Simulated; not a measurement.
# AlH3O (triplet): PBE, r2SCAN, PBE0 over a scan of the distance Al1–H4 along a hydrogen transfer, cc-pVDZ

How well do these functionals follow the top wave-function level for AlH3O (triplet) over a scan of the distance Al1–H4 along a hydrogen transfer?

Method: cc-pVDZ, all electrons in the functionals; program: unnamed code, Gaussian basis.

Plan: PBE, r2SCAN, PBE0, at 1.475 Å; 1.586 Å; 1.692 Å; 1.799 Å; 1.905 Å; 2.012 Å; 2.118 Å; 2.225 Å; 2.331 Å.

13 further runs of the same task are left out: 9 for a known fault of the program, 4 that didn't finish.

## (1) What is computed

The geometry derives from fragments relaxed apart (PBE0/def2-TZVP) and kept rigid, so it is no stationary point. A hydrogen atom is moved between rigid fragments.

5 atoms, charge 0, spin multiplicity 3.

Atoms are counted from 1 here; the program's logs count them from 0.

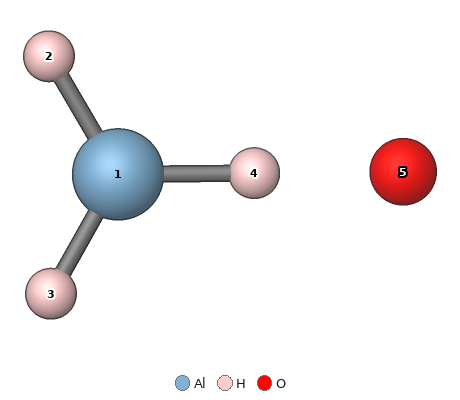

The structure; aluminium light blue, hydrogen pink, oxygen red; atoms are numbered from 1 in the order of the file.

Geometry (Å):

```xyz
5

Al   -1.15497    0.00000    0.00000
H    -1.94789    1.37338    0.00000
H    -1.94789   -1.37338    0.00000
H     0.43088    0.00000    0.00000
O     2.16603    0.00000    0.00000
```

No dispersion term is added.

The geometry shown and the zero of energy belong to the point 1.586 Å. The yardstick, UCCSDT(Q), and other wave-function levels (R restricted, U unrestricted, valence and pair active spaces) come from earlier runs.

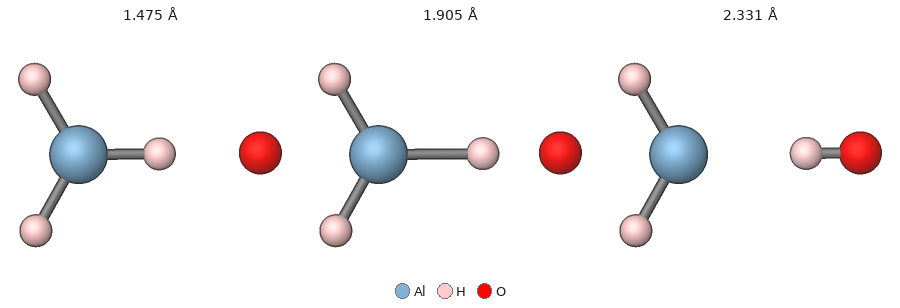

Three points of the scan; sticks are drawn by distance.

## (2) PBE, 1.475 Å

in.yaml reads:

```yaml
crystal:
  periodic: [false, false, false]
  atoms:
    - {symbol: Al, position_ang: [-1.152539, 0.000000, 0.000000]}
    - {symbol: H, position_ang: [-1.945463, 1.373384, 0.000000]}
    - {symbol: H, position_ang: [-1.945463, -1.373384, 0.000000]}
    - {symbol: H, position_ang: [0.322461, 0.000000, 0.000000]}
    - {symbol: O, position_ang: [2.168461, 0.000000, 0.000000]}
basis:
  gaussian: {orbitals: cc-pVDZ}
magnetization: {spin_polarized: true, initial_magnetization: 2}
hamiltonian: {xc: {name: PBE}}
output: {orbitals: {seedname: orbitals}}
```

On the command line:

```sh
> dft run in.yaml --threads 1 --pin off --events-out ev --progress --plain --max-ram 2393MiB
```

Log, cut to the lines that bear on the results:

```text
Functional definition: PBE
  name "PBE"
  cite "Perdew, Burke & Ernzerhof, Phys. Rev. Lett. 77, 3865 (1996) doi:10.1103/PhysRevLett.77.3865"
  parent pbe
[...]
562 factors; their error is unknown
[...]
mean field -8681.02839454 eV, -319.0219092870 hartree, gradient 2.3e-6 eV, S^2 2.003074; 9 other end points of the search recorded, 0 dependent functions left out
reference -8681.02843131 eV, -319.0219106381 hartree; 13, 11 occupied and 34, 36 virtual orbitals, 562 factors
Total energy: -8681.02843131 eV, -319.0219106381 hartree
```

It took 16 s on 1 thread of Arm Neoverse V1, shared host.

From the report: ⟨S²⟩ of the determinant 2.003 (pure triplet: 2.00).

## (3) PBE, 1.586 Å

in.yaml reads:

```yaml
crystal:
  periodic: [false, false, false]
  atoms:
    - {symbol: Al, position_ang: [-1.154968, 0.000000, 0.000000]}
    - {symbol: H, position_ang: [-1.947891, 1.373384, 0.000000]}
    - {symbol: H, position_ang: [-1.947891, -1.373384, 0.000000]}
    - {symbol: H, position_ang: [0.430880, 0.000000, 0.000000]}
    - {symbol: O, position_ang: [2.166032, 0.000000, 0.000000]}
basis:
  gaussian: {orbitals: cc-pVDZ}
magnetization: {spin_polarized: true, initial_magnetization: 2}
hamiltonian: {xc: {name: PBE}}
output: {orbitals: {seedname: orbitals}}
```

Launched as before.

Log, cut to the lines that bear on the results:

```text
Functional definition: PBE
  name "PBE"
  cite "Perdew, Burke & Ernzerhof, Phys. Rev. Lett. 77, 3865 (1996) doi:10.1103/PhysRevLett.77.3865"
  parent pbe
[...]
562 factors; their error is unknown
[...]
mean field -8681.22104957 eV, -319.0289892288 hartree, gradient 9.6e-6 eV, S^2 2.003831; 9 other end points of the search recorded, 0 dependent functions left out
reference -8681.22108618 eV, -319.0289905740 hartree; 13, 11 occupied and 34, 36 virtual orbitals, 562 factors
Total energy: -8681.22108618 eV, -319.0289905740 hartree
```

It took 13 s on 1 thread of Arm Neoverse V1, shared host.

From the report: ⟨S²⟩ of the determinant 2.004 (pure triplet: 2.00).

## (4) PBE, 1.692 Å

in.yaml reads:

```yaml
crystal:
  periodic: [false, false, false]
  atoms:
    - {symbol: Al, position_ang: [-1.157293, 0.000000, 0.000000]}
    - {symbol: H, position_ang: [-1.950217, 1.373384, 0.000000]}
    - {symbol: H, position_ang: [-1.950217, -1.373384, 0.000000]}
    - {symbol: H, position_ang: [0.534707, 0.000000, 0.000000]}
    - {symbol: O, position_ang: [2.163707, 0.000000, 0.000000]}
basis:
  gaussian: {orbitals: cc-pVDZ}
magnetization: {spin_polarized: true, initial_magnetization: 2}
hamiltonian: {xc: {name: PBE}}
output: {orbitals: {seedname: orbitals}}
```

The command is unchanged.

Log, cut to the lines that bear on the results:

```text
Functional definition: PBE
  name "PBE"
  cite "Perdew, Burke & Ernzerhof, Phys. Rev. Lett. 77, 3865 (1996) doi:10.1103/PhysRevLett.77.3865"
  parent pbe
[...]
562 factors; their error is unknown
[...]
mean field -8681.29055506 eV, -319.0315435083 hartree, gradient 7.1e-6 eV, S^2 2.004953; 8 other end points of the search recorded, 0 dependent functions left out
reference -8681.29059160 eV, -319.0315448513 hartree; 13, 11 occupied and 34, 36 virtual orbitals, 562 factors
Total energy: -8681.29059160 eV, -319.0315448513 hartree
```

It took 14 s on 1 thread of Arm Neoverse V1, shared host.

From the report: ⟨S²⟩ of the determinant 2.005 (pure triplet: 2.00).

From 1.586 Å: -1.6 kcal/mol.

## (5) PBE, 1.799 Å

in.yaml reads:

```yaml
crystal:
  periodic: [false, false, false]
  atoms:
    - {symbol: Al, position_ang: [-1.159638, 0.000000, 0.000000]}
    - {symbol: H, position_ang: [-1.952561, 1.373384, 0.000000]}
    - {symbol: H, position_ang: [-1.952561, -1.373384, 0.000000]}
    - {symbol: H, position_ang: [0.639362, 0.000000, 0.000000]}
    - {symbol: O, position_ang: [2.161362, 0.000000, 0.000000]}
basis:
  gaussian: {orbitals: cc-pVDZ}
magnetization: {spin_polarized: true, initial_magnetization: 2}
hamiltonian: {xc: {name: PBE}}
output: {orbitals: {seedname: orbitals}}
```

Launched as before.

Log, cut to the lines that bear on the results:

```text
Functional definition: PBE
  name "PBE"
  cite "Perdew, Burke & Ernzerhof, Phys. Rev. Lett. 77, 3865 (1996) doi:10.1103/PhysRevLett.77.3865"
  parent pbe
[...]
562 factors; their error is unknown
[...]
mean field -8681.32432864 eV, -319.0327846646 hartree, gradient 6.8e-6 eV, S^2 2.006276; 8 other end points of the search recorded, 0 dependent functions left out
reference -8681.32436531 eV, -319.0327860120 hartree; 13, 11 occupied and 34, 36 virtual orbitals, 562 factors
Total energy: -8681.32436531 eV, -319.0327860120 hartree
```

Wall time 13 s (1 thread of Arm Neoverse V1, shared host).

From the report: ⟨S²⟩ of the determinant 2.006 (pure triplet: 2.00).

From 1.586 Å: -2.4 kcal/mol.

## (6) PBE, 1.905 Å

in.yaml reads:

```yaml
crystal:
  periodic: [false, false, false]
  atoms:
    - {symbol: Al, position_ang: [-1.161960, 0.000000, 0.000000]}
    - {symbol: H, position_ang: [-1.954884, 1.373384, 0.000000]}
    - {symbol: H, position_ang: [-1.954884, -1.373384, 0.000000]}
    - {symbol: H, position_ang: [0.743040, 0.000000, 0.000000]}
    - {symbol: O, position_ang: [2.159040, 0.000000, 0.000000]}
basis:
  gaussian: {orbitals: cc-pVDZ}
magnetization: {spin_polarized: true, initial_magnetization: 2}
hamiltonian: {xc: {name: PBE}}
output: {orbitals: {seedname: orbitals}}
```

Launched as before.

Log, cut to the lines that bear on the results:

```text
Functional definition: PBE
  name "PBE"
  cite "Perdew, Burke & Ernzerhof, Phys. Rev. Lett. 77, 3865 (1996) doi:10.1103/PhysRevLett.77.3865"
  parent pbe
[...]
562 factors; their error is unknown
[...]
mean field -8681.38775811 eV, -319.0351156544 hartree, gradient 8.6e-6 eV, S^2 2.006965; 8 other end points of the search recorded, 0 dependent functions left out
reference -8681.38779510 eV, -319.0351170139 hartree; 13, 11 occupied and 34, 36 virtual orbitals, 562 factors
Total energy: -8681.38779510 eV, -319.0351170139 hartree
```

It took 14 s on 1 thread of Arm Neoverse V1, shared host.

From the report: ⟨S²⟩ of the determinant 2.007 (pure triplet: 2.00).

From 1.586 Å: -3.8 kcal/mol.

## (7) PBE, 2.012 Å

in.yaml reads:

```yaml
crystal:
  periodic: [false, false, false]
  atoms:
    - {symbol: Al, position_ang: [-1.164304, 0.000000, 0.000000]}
    - {symbol: H, position_ang: [-1.957228, 1.373384, 0.000000]}
    - {symbol: H, position_ang: [-1.957228, -1.373384, 0.000000]}
    - {symbol: H, position_ang: [0.847696, 0.000000, 0.000000]}
    - {symbol: O, position_ang: [2.156696, 0.000000, 0.000000]}
basis:
  gaussian: {orbitals: cc-pVDZ}
magnetization: {spin_polarized: true, initial_magnetization: 2}
hamiltonian: {xc: {name: PBE}}
output: {orbitals: {seedname: orbitals}}
```

Launched as before.

Log, cut to the lines that bear on the results:

```text
Functional definition: PBE
  name "PBE"
  cite "Perdew, Burke & Ernzerhof, Phys. Rev. Lett. 77, 3865 (1996) doi:10.1103/PhysRevLett.77.3865"
  parent pbe
[...]
562 factors; their error is unknown
[...]
mean field -8681.52727661 eV, -319.0402428647 hartree, gradient 3.1e-6 eV, S^2 2.006232; 7 other end points of the search recorded, 0 dependent functions left out
reference -8681.52731413 eV, -319.0402442436 hartree; 13, 11 occupied and 34, 36 virtual orbitals, 562 factors
Total energy: -8681.52731413 eV, -319.0402442436 hartree
```

Wall time 18 s (1 thread of Arm Neoverse V1, shared host).

From the report: ⟨S²⟩ of the determinant 2.006 (pure triplet: 2.00).

From 1.586 Å: -7.1 kcal/mol.

## (8) PBE, 2.118 Å

in.yaml reads:

```yaml
crystal:
  periodic: [false, false, false]
  atoms:
    - {symbol: Al, position_ang: [-1.166627, 0.000000, 0.000000]}
    - {symbol: H, position_ang: [-1.959551, 1.373384, 0.000000]}
    - {symbol: H, position_ang: [-1.959550, -1.373384, 0.000000]}
    - {symbol: H, position_ang: [0.951373, 0.000000, 0.000000]}
    - {symbol: O, position_ang: [2.154373, 0.000000, 0.000000]}
basis:
  gaussian: {orbitals: cc-pVDZ}
magnetization: {spin_polarized: true, initial_magnetization: 2}
hamiltonian: {xc: {name: PBE}}
output: {orbitals: {seedname: orbitals}}
```

Launched as before.

Log, cut to the lines that bear on the results:

```text
Functional definition: PBE
  name "PBE"
  cite "Perdew, Burke & Ernzerhof, Phys. Rev. Lett. 77, 3865 (1996) doi:10.1103/PhysRevLett.77.3865"
  parent pbe
[...]
562 factors; their error is unknown
[...]
mean field -8681.73877018 eV, -319.0480151101 hartree, gradient 8.0e-6 eV, S^2 2.004658; 7 other end points of the search recorded, 0 dependent functions left out
reference -8681.73880835 eV, -319.0480165129 hartree; 13, 11 occupied and 34, 36 virtual orbitals, 562 factors
Total energy: -8681.73880835 eV, -319.0480165129 hartree
```

It took 13 s on 1 thread of Arm Neoverse V1, shared host.

From the report: ⟨S²⟩ of the determinant 2.005 (pure triplet: 2.00).

From 1.586 Å: -11.9 kcal/mol.

## (9) PBE, 2.225 Å

in.yaml reads:

```yaml
crystal:
  periodic: [false, false, false]
  atoms:
    - {symbol: Al, position_ang: [-1.168971, 0.000000, 0.000000]}
    - {symbol: H, position_ang: [-1.961895, 1.373384, 0.000000]}
    - {symbol: H, position_ang: [-1.961895, -1.373384, 0.000000]}
    - {symbol: H, position_ang: [1.056029, 0.000000, 0.000000]}
    - {symbol: O, position_ang: [2.152029, 0.000000, 0.000000]}
basis:
  gaussian: {orbitals: cc-pVDZ}
magnetization: {spin_polarized: true, initial_magnetization: 2}
hamiltonian: {xc: {name: PBE}}
output: {orbitals: {seedname: orbitals}}
```

The command is unchanged.

Log, cut to the lines that bear on the results:

```text
Functional definition: PBE
  name "PBE"
  cite "Perdew, Burke & Ernzerhof, Phys. Rev. Lett. 77, 3865 (1996) doi:10.1103/PhysRevLett.77.3865"
  parent pbe
[...]
562 factors; their error is unknown
[...]
mean field -8681.95534298 eV, -319.0559740137 hartree, gradient 1.9e-6 eV, S^2 2.003367; 4 other end points of the search recorded, 0 dependent functions left out
reference -8681.95538181 eV, -319.0559754408 hartree; 13, 11 occupied and 34, 36 virtual orbitals, 562 factors
Total energy: -8681.95538181 eV, -319.0559754408 hartree
```

Wall time 15 s (1 thread of Arm Neoverse V1, shared host).

From the report: ⟨S²⟩ of the determinant 2.003 (pure triplet: 2.00).

From 1.586 Å: -16.9 kcal/mol.

## (10) PBE, 2.331 Å

in.yaml reads:

```yaml
crystal:
  periodic: [false, false, false]
  atoms:
    - {symbol: Al, position_ang: [-1.171294, 0.000000, 0.000000]}
    - {symbol: H, position_ang: [-1.964217, 1.373384, 0.000000]}
    - {symbol: H, position_ang: [-1.964217, -1.373384, 0.000000]}
    - {symbol: H, position_ang: [1.159706, 0.000000, 0.000000]}
    - {symbol: O, position_ang: [2.149706, 0.000000, 0.000000]}
basis:
  gaussian: {orbitals: cc-pVDZ}
magnetization: {spin_polarized: true, initial_magnetization: 2}
hamiltonian: {xc: {name: PBE}}
output: {orbitals: {seedname: orbitals}}
```

Same command.

Log, cut to the lines that bear on the results:

```text
Functional definition: PBE
  name "PBE"
  cite "Perdew, Burke & Ernzerhof, Phys. Rev. Lett. 77, 3865 (1996) doi:10.1103/PhysRevLett.77.3865"
  parent pbe
[...]
562 factors; their error is unknown
[...]
mean field -8682.01359011 eV, -319.0581145563 hartree, gradient 4.4e-7 eV, S^2 2.002692; 6 other end points of the search recorded, 0 dependent functions left out
reference -8682.01362968 eV, -319.0581160105 hartree; 13, 11 occupied and 34, 36 virtual orbitals, 562 factors
Total energy: -8682.01362968 eV, -319.0581160105 hartree
```

It took 18 s on 1 thread of Arm Neoverse V1, shared host.

From the report: ⟨S²⟩ of the determinant 2.003 (pure triplet: 2.00).

From 1.586 Å: -18.3 kcal/mol.

## (11) r2SCAN, 1.475 Å

in.yaml reads:

```yaml
crystal:
  periodic: [false, false, false]
  atoms:
    - {symbol: Al, position_ang: [-1.152539, 0.000000, 0.000000]}
    - {symbol: H, position_ang: [-1.945463, 1.373384, 0.000000]}
    - {symbol: H, position_ang: [-1.945463, -1.373384, 0.000000]}
    - {symbol: H, position_ang: [0.322461, 0.000000, 0.000000]}
    - {symbol: O, position_ang: [2.168461, 0.000000, 0.000000]}
basis:
  gaussian: {orbitals: cc-pVDZ}
magnetization: {spin_polarized: true, initial_magnetization: 2}
hamiltonian: {xc: {name: r2SCAN}}
```

Launched as before.

Log, cut to the lines that bear on the results:

```text
Functional definition: r2SCAN
  name "r2SCAN"
  cite "Furness, Kaplan, Ning, Perdew & Sun, J. Phys. Chem. Lett. 11, 8208 (2020) doi:10.1021/acs.jpclett.0c02405"
  cite "Furness, Kaplan, Ning, Perdew & Sun, J. Phys. Chem. Lett. 11, 9248 (2020) doi:10.1021/acs.jpclett.0c03077"
  parent r2scan
[...]
562 factors; their error is unknown
[...]
mean field -8685.53253176 eV, -319.1874332769 hartree, gradient 1.8e-6 eV, S^2 2.005302; 3 other end points of the search recorded, 0 dependent functions left out
reference -8685.53254605 eV, -319.1874338020 hartree; 13, 11 occupied and 34, 36 virtual orbitals, 562 factors
Total energy: -8685.53254605 eV, -319.1874338020 hartree
```

Wall time 36 s (1 thread of Arm Neoverse V1, shared host).

From the report: ⟨S²⟩ of the determinant 2.005 (pure triplet: 2.00).

## (12) r2SCAN, 1.586 Å

in.yaml reads:

```yaml
crystal:
  periodic: [false, false, false]
  atoms:
    - {symbol: Al, position_ang: [-1.154968, 0.000000, 0.000000]}
    - {symbol: H, position_ang: [-1.947891, 1.373384, 0.000000]}
    - {symbol: H, position_ang: [-1.947891, -1.373384, 0.000000]}
    - {symbol: H, position_ang: [0.430880, 0.000000, 0.000000]}
    - {symbol: O, position_ang: [2.166032, 0.000000, 0.000000]}
basis:
  gaussian: {orbitals: cc-pVDZ}
magnetization: {spin_polarized: true, initial_magnetization: 2}
hamiltonian: {xc: {name: r2SCAN}}
output: {forces: true}
```

Same command.

Log:

```text
Functional definition: r2SCAN
  name "r2SCAN"
  cite "Furness, Kaplan, Ning, Perdew & Sun, J. Phys. Chem. Lett. 11, 8208 (2020) doi:10.1021/acs.jpclett.0c02405"
  cite "Furness, Kaplan, Ning, Perdew & Sun, J. Phys. Chem. Lett. 11, 9248 (2020) doi:10.1021/acs.jpclett.0c03077"
  parent r2scan
  parameter k0 = 0.174
  parameter k1 = 0.065
  parameter a1 = 4.9479
  exchange = r2scan_x(k0 = k0, k1 = k1, a1 = a1)
  correlation = r2scan_c
562 factors; their error is unknown
mean field evaluation 1: about -8684.6157 eV, gradient 1.4e1 eV
mean field evaluation 2: about -8684.3158 eV, gradient 1.7e1 eV
mean field evaluation 4: about -8685.7091 eV, gradient 8.9e-1 eV
mean field evaluation 8: about -8685.6815 eV, gradient 4.6e-2 eV
mean field evaluation 16: about -8685.6815 eV, gradient 4.4e-5 eV
mean field evaluation 32: about -8685.6874 eV, gradient 3.2e-1 eV
mean field evaluation 64: about -8685.6848 eV, gradient 5.5e-7 eV
mean field evaluation 96: about -8685.6848 eV, gradient 3.6e-9 eV
mean field -8685.68484384 eV, -319.1930306426 hartree, gradient 3.6e-9 eV, S^2 2.006867; 4 other end points of the search recorded, 0 dependent functions left out
the calculation of the forces begins
reference -8685.68485815 eV, -319.1930311685 hartree; 13, 11 occupied and 34, 36 virtual orbitals, 562 factors
Total energy: -8685.68485815 eV, -319.1930311685 hartree
Atom 0 at    -1.154968     0.000000     0.000000 Å, force    -0.516199    -0.000000    -0.000000 eV/Å
Atom 1 at    -1.947891     1.373384     0.000000 Å, force     0.017300     0.104986     0.000000 eV/Å
Atom 2 at    -1.947891    -1.373384     0.000000 Å, force     0.017300    -0.104986     0.000000 eV/Å
Atom 3 at     0.430880     0.000000     0.000000 Å, force     0.686810    -0.000000    -0.000000 eV/Å
Atom 4 at     2.166032     0.000000     0.000000 Å, force    -0.205211    -0.000000     0.000000 eV/Å
Dipole moment:    -0.289823     0.000000    -0.000000 e Å
```

Run time: 46 s. Hardware: 1 thread of Arm Neoverse V1, shared host.

From the report: ⟨S²⟩ of the determinant 2.007 (pure triplet: 2.00).

## (13) r2SCAN, 1.692 Å

in.yaml reads:

```yaml
crystal:
  periodic: [false, false, false]
  atoms:
    - {symbol: Al, position_ang: [-1.157293, 0.000000, 0.000000]}
    - {symbol: H, position_ang: [-1.950217, 1.373384, 0.000000]}
    - {symbol: H, position_ang: [-1.950217, -1.373384, 0.000000]}
    - {symbol: H, position_ang: [0.534707, 0.000000, 0.000000]}
    - {symbol: O, position_ang: [2.163707, 0.000000, 0.000000]}
basis:
  gaussian: {orbitals: cc-pVDZ}
magnetization: {spin_polarized: true, initial_magnetization: 2}
hamiltonian: {xc: {name: r2SCAN}}
output: {forces: true}
```

Same command.

Log:

```text
Functional definition: r2SCAN
  name "r2SCAN"
  cite "Furness, Kaplan, Ning, Perdew & Sun, J. Phys. Chem. Lett. 11, 8208 (2020) doi:10.1021/acs.jpclett.0c02405"
  cite "Furness, Kaplan, Ning, Perdew & Sun, J. Phys. Chem. Lett. 11, 9248 (2020) doi:10.1021/acs.jpclett.0c03077"
  parent r2scan
  parameter k0 = 0.174
  parameter k1 = 0.065
  parameter a1 = 4.9479
  exchange = r2scan_x(k0 = k0, k1 = k1, a1 = a1)
  correlation = r2scan_c
562 factors; their error is unknown
mean field evaluation 1: about -8684.3479 eV, gradient 1.6e1 eV
mean field evaluation 2: about -8667.1294 eV, gradient 4.7e1 eV
mean field evaluation 4: about -8685.6845 eV, gradient 2.5e0 eV
mean field evaluation 8: about -8685.7481 eV, gradient 8.6e-2 eV
mean field evaluation 16: about -8685.7139 eV, gradient 3.4e-5 eV
mean field evaluation 32: about -8685.7139 eV, gradient 1.2e-9 eV
mean field evaluation 64: about -8685.7000 eV, gradient 1.3e0 eV
mean field -8685.71714112 eV, -319.1942175455 hartree, gradient 2.2e-6 eV, S^2 2.009338; 4 other end points of the search recorded, 0 dependent functions left out
the calculation of the forces begins
reference -8685.71715545 eV, -319.1942180722 hartree; 13, 11 occupied and 34, 36 virtual orbitals, 562 factors
Total energy: -8685.71715545 eV, -319.1942180722 hartree
Atom 0 at    -1.157293     0.000000     0.000000 Å, force     0.352136     0.000000    -0.000000 eV/Å
Atom 1 at    -1.950217     1.373384     0.000000 Å, force     0.043843     0.111231     0.000000 eV/Å
Atom 2 at    -1.950217    -1.373384     0.000000 Å, force     0.043843    -0.111231     0.000000 eV/Å
Atom 3 at     0.534707     0.000000     0.000000 Å, force     0.043463     0.000000     0.000000 eV/Å
Atom 4 at     2.163707     0.000000     0.000000 Å, force    -0.483285    -0.000000    -0.000000 eV/Å
Dipole moment:    -0.376804     0.000000    -0.000000 e Å
```

It took 34 s on 1 thread of Arm Neoverse V1, shared host.

From the report: ⟨S²⟩ of the determinant 2.009 (pure triplet: 2.00).

From 1.586 Å: -0.7 kcal/mol.

## (14) r2SCAN, 1.799 Å

in.yaml reads:

```yaml
crystal:
  periodic: [false, false, false]
  atoms:
    - {symbol: Al, position_ang: [-1.159638, 0.000000, 0.000000]}
    - {symbol: H, position_ang: [-1.952561, 1.373384, 0.000000]}
    - {symbol: H, position_ang: [-1.952561, -1.373384, 0.000000]}
    - {symbol: H, position_ang: [0.639362, 0.000000, 0.000000]}
    - {symbol: O, position_ang: [2.161362, 0.000000, 0.000000]}
basis:
  gaussian: {orbitals: cc-pVDZ}
magnetization: {spin_polarized: true, initial_magnetization: 2}
hamiltonian: {xc: {name: r2SCAN}}
```

Same command.

Log, cut to the lines that bear on the results:

```text
Functional definition: r2SCAN
  name "r2SCAN"
  cite "Furness, Kaplan, Ning, Perdew & Sun, J. Phys. Chem. Lett. 11, 8208 (2020) doi:10.1021/acs.jpclett.0c02405"
  cite "Furness, Kaplan, Ning, Perdew & Sun, J. Phys. Chem. Lett. 11, 9248 (2020) doi:10.1021/acs.jpclett.0c03077"
  parent r2scan
[...]
562 factors; their error is unknown
[...]
mean field -8685.71828550 eV, -319.1942596009 hartree, gradient 2.3e-6 eV, S^2 2.012521; 4 other end points of the search recorded, 0 dependent functions left out
reference -8685.71829987 eV, -319.1942601289 hartree; 13, 11 occupied and 34, 36 virtual orbitals, 562 factors
Total energy: -8685.71829987 eV, -319.1942601289 hartree
```

Wall time 27 s (1 thread of Arm Neoverse V1, shared host).

From the report: ⟨S²⟩ of the determinant 2.013 (pure triplet: 2.00).

From 1.586 Å: -0.8 kcal/mol.

(Continued in part 2 of 3.)
